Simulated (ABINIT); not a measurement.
CsBr (Pm-3m): refractive index against wavelength

The refractive index of CsBr (Pm-3m) below the direct gap (4.53 eV on the mesh) is read from one computed spectrum, n = √(Re ε).

Cell: a, b, c = 4.286, 4.286, 4.286 Å (primitive vectors), 2 atoms.

Method: ABINIT 10.8.3, PBE, independent particles, k-mesh 8×8×8, Lorentzian half width 0.05 eV.

Launch of the response step: `optic optic.abi`. The run took 80 s, its band step included, on 4 threads of Intel(R) Xeon(R) Platinum 8375C CPU @ 2.90GHz (Ice Lake), on a shared host.

| wavelength (nm) | photon energy E (eV) | n |
| --- | --- | --- |
| 1064 | 1.165 | 1.8493 |
| 850 | 1.459 | 1.8570 |
| 700 | 1.771 | 1.8676 |
| 633 | 1.959 | 1.8752 |
| 532 | 2.331 | 1.8934 |
| 450 | 2.755 | 1.9201 |
| 405 | 3.061 | ? |

In the single-oscillator model n² − 1 = E₀E_d/(E₀² − E²), so 1/(n² − 1) = E₀/E_d − E²/(E₀E_d) is linear in E².

Working, on the rows shown:

| x = E² (eV²) | y = 1/(n² − 1) |
| --- | --- |
| 1.35784 | 0.413238 |
| 2.12762 | 0.408422 |
| 3.13716 | 0.401941 |
| 3.83641 | 0.397397 |
| 5.43137 | 0.386853 |
| 7.59115 | 0.372192 |

Means: x̄ = 3.9136, ȳ = 0.39667. Σ(x − x̄)(y − ȳ) = -0.1724, Σ(x − x̄)² = 26.16. Slope = -0.1724 / 26.16 = -0.006591; intercept = ȳ − slope · x̄ = 0.42247. Turned back into n, the line misses the rows shown by at most 0.00046.

Problem. Predict the last column of the withheld row from the fit.

Solution. At x = 9.3718 the line gives y = 0.3607, that is 1.9423. The run gave 1.9444, so the extrapolation is off by 0.0021, 2 % of the range in the table.

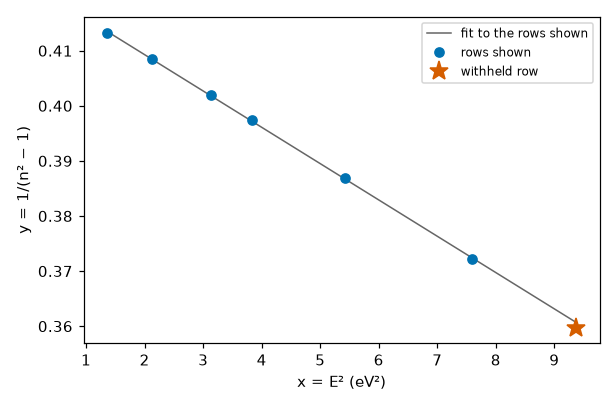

Refitted with all rows, the slope is -0.006688 and the intercept 0.42277. These give E₀ = √(intercept/−slope) = 7.95 eV and E_d = E₀/intercept = 18.8 eV; E₀ is 1.8 times the direct gap. The electronic limit at long wavelengths, without lattice vibrations, is n = √(1 + 1/intercept) = 1.834. The cell comes from an older database entry, whose edges can be off by a per cent or so. Excitons are left out and so are local fields; PBE gaps are as a rule too small. The values come from a sum over the points of one k-mesh and carry its error, which grows as the direct gap shrinks. Spin-orbit coupling is left out.
